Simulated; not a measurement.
# Bands of SnO₂ along high-symmetry lines

SnO₂, orthorhombic, space group Pnnm (No. 58), a = 4.788 Å, b = 4.867 Å and c = 3.241 Å. These bands were taken from a PBE calculation by the program (a plane-wave cutoff of 420 eV and 6 × 6 × 8 k-points). Dots are the computed points. Zero is the top of the valence band.

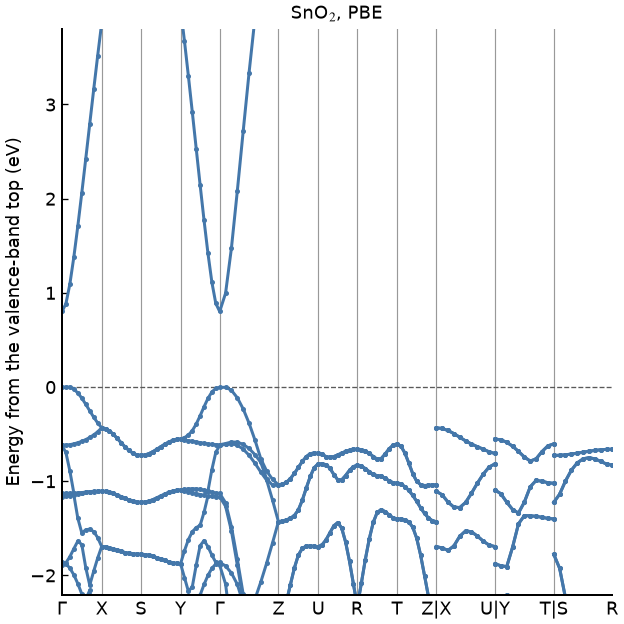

Along this path the valence-band top lies between Γ and X (about 10 % of the way from Γ) and the conduction-band bottom at Γ. The gap is 0.80 eV, only 5 meV less than the smallest vertical one. Another maximum, between Γ and Z (about 10 % of the way from Γ), lies only 3 meV lower. The run leaves out spin–orbit coupling, which for Sn splits and shifts bands noticeably. This is not the usual form of SnO₂, which has the space group P4₂/mnm.

| point | highest filled (eV) | lowest empty (eV) | difference (eV) |
| --- | --- | --- | --- |
| Γ | −0.01 | 0.80 | 0.81 |
| X | −0.43 | 3.86 | 4.30 |
| S | −0.73 | 4.35 | 5.08 |
| Y | −0.55 | 4.02 | 4.57 |
| Z | −1.04 | 5.65 | 6.68 |
| U | −0.71 | 5.94 | 6.65 |
| R | −0.66 | 4.44 | 5.10 |
| T | −0.60 | 5.85 | 6.45 |

Some of these levels lie outside the frame of the plot.

Cost of the run (SCF and bands, PBE, SnO2, 6 atoms, k-mesh 6×6×8, cutoff 420 eV): 10 s of wall time on 1 × NVIDIA H100 80GB HBM3 (shared by up to 3 runs) with 3 threads of AMD EPYC 7R13 (Zen 3), shared host.
